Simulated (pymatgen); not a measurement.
# Ba₃InRu₂O₉ seen with X-rays and with neutrons

Ba₃InRu₂O₉, hexagonal, space group P6₃/mmc (No. 194), with a = 5.839 Å and c = 14.340 Å. Both patterns were computed from this one structure by kinematic theory, for Cu Kα₁ radiation (1.5406 Å) and neutrons of 2.0775 Å (nuclear scattering alone). The axis Q = 4π sin θ/λ doesn’t depend on the wavelength, so lines of the same planes stand at the same place.

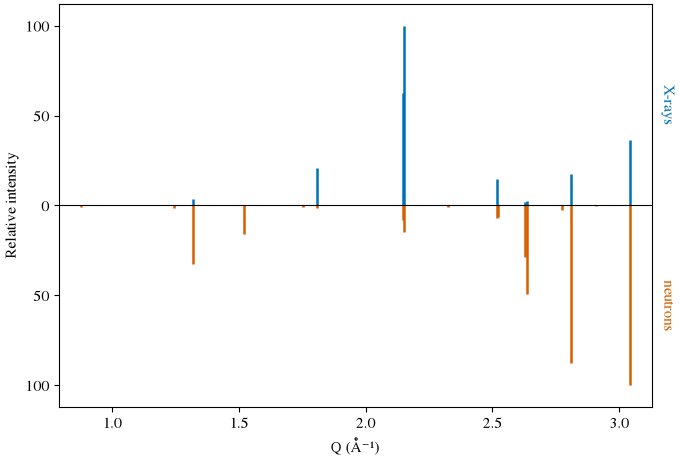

In the range that both cover, (110) (d = 2.920 Å) is the strongest line with X-rays and (204) (d = 2.066 Å) with neutrons. (203) goes from 17 % with X-rays to 87 % with neutrons. (110) goes from 100 % with X-rays to 15 % with neutrons. X-rays scatter from electrons, so Ba with 56 of them outweighs O with 8, and the atoms' scattering falls off towards high Q. Neutrons scatter from nuclei, without such a fall-off, and with scattering lengths that have nothing to do with the number of electrons: 5.1 fm for Ba, 4.1 fm for In, 7.0 fm for Ru and 5.8 fm for O. The X-ray pattern was computed with the atoms at rest, the neutron pattern with B factors of 0.8 to 1.6 Å². Both patterns are scaled to their strongest line in the range shown; lines under about 2 % are missing.

Wall times of the underlying runs (pymatgen, Ba3InRu2O9), all on 1 thread of Arm Neoverse V2, shared host:

| run | wall time |
| --- | --- |
| X-ray powder pattern | 1.4 s |
| neutron powder pattern | 1.4 s |
